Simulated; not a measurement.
# O_i in Al₂O₃: formation energy and charge states

An O interstitial, placed in a void with 5 neighbours (O_i) in Al₂O₃ (R3̄c), in a supercell of 80 atoms, by r²SCAN, at geometries from PBEsol. Zero on the horizontal axis is the valence edge.

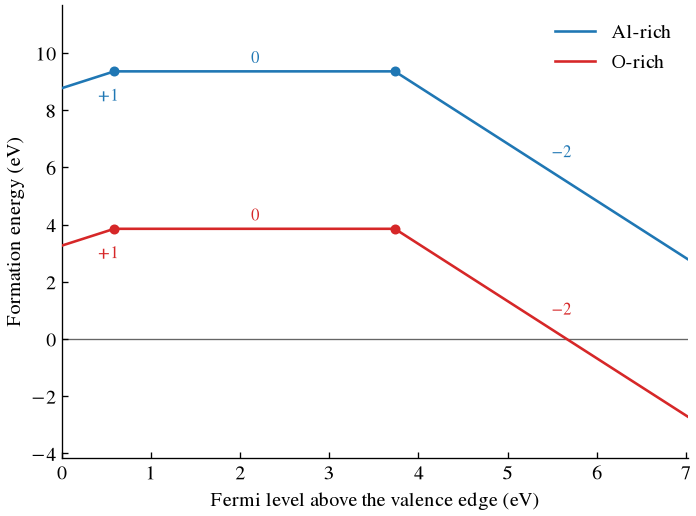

From the valence edge to the conduction edge the lowest charge state goes +1 → 0 → −2. The transition levels are ε(+1/0) = 0.59 eV and ε(0/−2) = 3.74 eV above the valence edge. −1 is never the lowest state: the defect goes from 0 straight to −2, which is called negative-U behaviour. Going from Al-rich to O-rich conditions lowers all formation energies by 5.50 eV and leaves the transition levels where they are. Under O-rich conditions the energy falls below zero for some positions of the Fermi level, where the crystal would take up the defect by itself. Compounds other than the host aren't considered in these limits. Charge states from +1 to −2 were run. Only this site was run; in some charge states another one may be lower. The corrections for finite cell size reach 0.98 eV. The gap is 7.03 eV in r²SCAN, as a rule still less than the measured one.

Unless a measurement is named, the values are calculated.

Wall times in the study that this comes from, which may hold more runs than are used here:

| run | level | formula | atoms | charge | k-mesh | cutoff | hardware | wall time |
| --- | --- | --- | --- | --- | --- | --- | --- | --- |
| SCF | r2SCAN | Al32O49 | 81 | -2 | 1×1×1 | 500 eV | 8 threads of Arm Neoverse V2, overloaded host | 48 s |
| SCF | r2SCAN, spin-polarised | Al32O49 | 81 | -2 | 1×1×1 | 500 eV | 8 threads of Arm Neoverse V2, overloaded host | 100 s |
| SCF | r2SCAN, spin-polarised | Al32O49 | 81 | -1 | 1×1×1 | 500 eV | 8 threads of Arm Neoverse V2, shared host | 67 s |
| SCF | r2SCAN | Al32O49 | 81 | 0 | 1×1×1 | 500 eV | 8 threads of Arm Neoverse V2, overloaded host | 30 s |
| SCF | r2SCAN, spin-polarised | Al32O49 | 81 | 0 | 1×1×1 | 500 eV | 8 threads of Arm Neoverse V2, shared host | 52 s |
| SCF | r2SCAN, spin-polarised | Al32O49 | 81 | +1 | 1×1×1 | 500 eV | 8 threads of Arm Neoverse V2, shared host | 54 s |
| SCF | r2SCAN | Al2O3 | 80 | 0 | 1×1×1 | 500 eV | 8 threads of Arm Neoverse V2, overloaded host | 26 s |
| SCF and bands | r2SCAN | Al2O3 | 10 | 0 | 7×7×7 | 500 eV | 8 threads of Arm Neoverse V2, shared host | 7.8 s |
| place-levels (post-processing) | r2SCAN | Al32O49 | 81 | 0 | – | – | 8 threads of Arm Neoverse V2, shared host | 0.54 s |

Each time is that of one step. Some steps read the files of earlier runs, which need not all be listed here.
